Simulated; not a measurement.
# ε₂ of CdS: r²SCAN, PBEsol and PBE compared

Greenockite (CdS) in the hexagonal space group P6₃mc; a = 4.150 Å and c = 6.737 Å. The same cell was run with r²SCAN, PBEsol and PBE on 9 × 9 × 5 k-points with the bands interpolated in between, for independent particles. The plot shows ε₂ for a field across the optic axis.

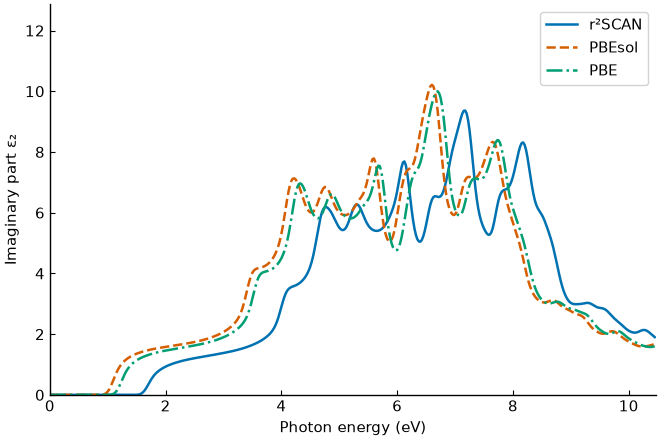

| functional | smallest vertical gap (eV) | ε∞, field across the optic axis | one peak of ε₂ (eV) |
| --- | --- | --- | --- |
| r²SCAN | 1.66 | 5.58 | 7.2 |
| PBEsol | 1.06 | 6.69 | 6.6 |
| PBE | 1.20 | 6.38 | 6.7 |

r²SCAN opens the widest vertical gap, 1.66 eV, 0.60 eV more than PBEsol, and has the lowest ε∞. Moved up by 0.55 eV, the curve of PBEsol stays within 11 % of the tallest peak from that of r²SCAN. Excitons are missing, so measured absorption is stronger near its onset. Local fields are left out. All of these functionals as a rule give too small a gap.

Values given without a source come from calculations.

What the underlying runs cost (SCF, optical response and bands, CdS, 4 atoms, k-mesh 6×6×4, dense mesh 9×9×5), all on 4 threads of Arm Neoverse V2, shared host:

| level | cutoff | wall time |
| --- | --- | --- |
| PBEsol | 420 eV | 44 s |
| r2SCAN | 500 eV | 64 s |
| PBE | 420 eV | 43 s |
